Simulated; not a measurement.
# KCoF₃: spin-wave dispersion

KCoF₃ (space group Pm3̄m, No. 221); a = 4.071 Å. Magnons computed with PBEsol with a Hubbard term (U − J = 3.5 eV on Co, a chosen value on which the result depends), from exchange couplings between the atomic moments.

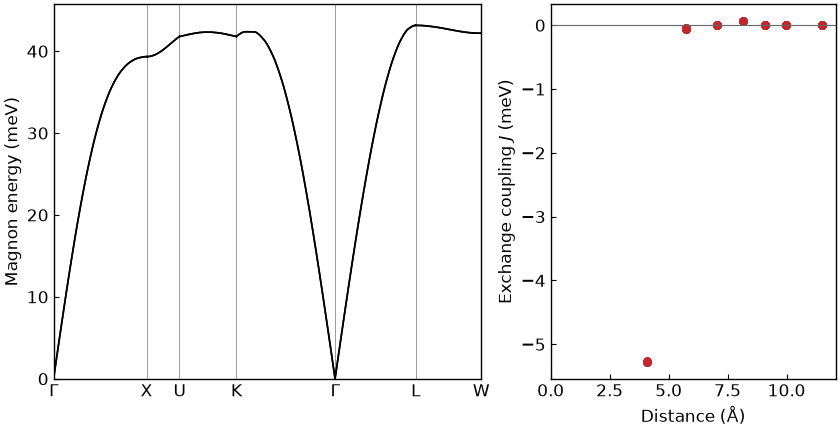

The order computed is antiferromagnetic, with moments of 2.58 μB on Co. It is the lowest of the few orders that were tried for this material, which needn't be the order found in nature. Two branches, one for each magnetic atom of the cell and coinciding, reach up to 43.1 meV, at L. From Γ towards X the energy starts out roughly in proportion to the wavevector, as it should in an antiferromagnet. The right-hand panel shows the strongest couplings. The largest, −5.3 meV between Co atoms 4.07 Å apart, favours antiparallel moments. Energies are minus the sum of J e·e′ over all pairs, each counted twice, with unit vectors e. The energy of a magnon is set by couplings divided by the moment that turns. Here that is 2.9 μB an atom, more than the 2.6 μB inside the region counted as the atom: part of the spin density lies outside it. The path runs in the Brillouin zone of the magnetic cell, which is smaller than that of the crystal. Spin–orbit coupling, which would open a small gap at Γ, is left out.

Measured cost: 31 min on 8 threads of Arm Neoverse V1, shared host (SCF, exchange couplings and bands, from a saved state, PBEsol+U, spin-polarised, KCoF3, 10 atoms, k-mesh 4×8×8, cutoff 420 eV). The earlier runs whose files it reads are not counted.
